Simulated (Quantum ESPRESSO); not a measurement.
# Infrared spectrum of NaI from first principles

NaI in the cubic space group Fm3̄m; a = 6.262 Å. The modes were computed with LDA in Quantum ESPRESSO (a plane-wave cutoff of 1197 eV and 8 × 8 × 8 k-points), at the computed lattice constants. Each line is drawn with a width of 4 cm⁻¹, chosen for the plot; the lines are those of transverse modes, and the longitudinal ones of polar modes lie higher.

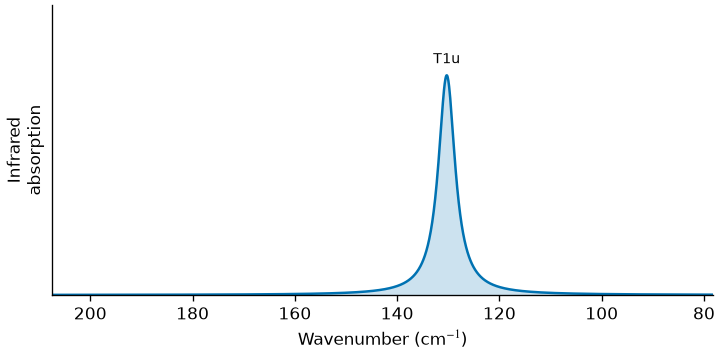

With two atoms in the primitive cell there are 3 optical modes. The two transverse ones lie at 130.3 cm⁻¹; the longitudinal one is lifted by its electric field.

Measured cost of this study's runs, whether or not they are used above (LDA, NaI, 2 atoms, k-mesh 8×8×8, cutoff 88 Ry), on shared hosts:

| program | run | hardware | wall time |
| --- | --- | --- | --- |
| Quantum ESPRESSO's pw.x | SCF | 4 MPI ranks of Intel Xeon 6975P-C (Granite Rapids) | 6.7 s |
| Quantum ESPRESSO's ph.x | phonons by linear response | 4 MPI ranks of Intel Xeon 6975P-C (Granite Rapids) | 4.9 min |
| Quantum ESPRESSO's dynmat.x | zone-centre modes, IR and Raman | 1 thread of Intel Xeon 6975P-C (Granite Rapids) | 0.64 s |

Each time is that of one step. Some steps read the files of earlier runs, which need not all be listed here.

[This study's Quantum ESPRESSO runs used a patched development version (8.0dev).]
